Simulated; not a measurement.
# Magnetic order in a calculation of GdCoSi

GdCoSi, tetragonal, space group P4/nmm (No. 129). Collinear spins, LDA+U. Arrows show the moments; their direction in space is only a way to draw them. Other atoms are drawn small. Thin lines mark a cell that repeats in the calculation.

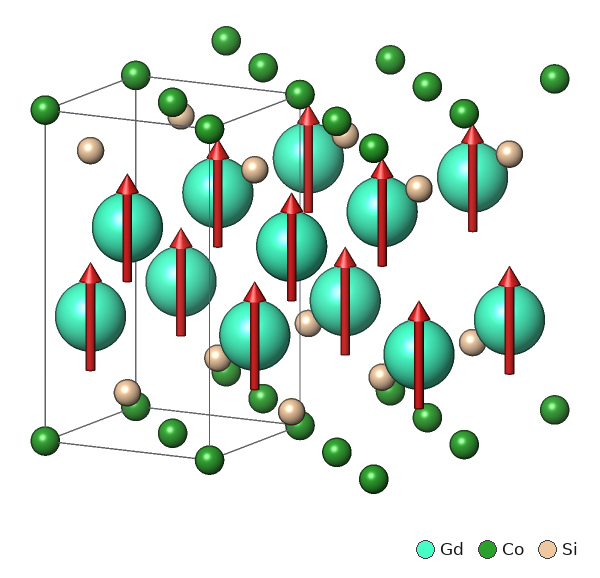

The Gd atoms carry 7.14 μB each, as the program attributes them to the atoms. All Gd moments point the same way: the order is ferromagnetic. Whether this order is the lowest in energy takes runs of other orders to tell.

Run time: 67 s on 4 threads of Arm Neoverse V1, shared host (SCF, LDA+U, spin-polarised, GdCoSi, 6 atoms, k-mesh 10×10×6, cutoff 420 eV).
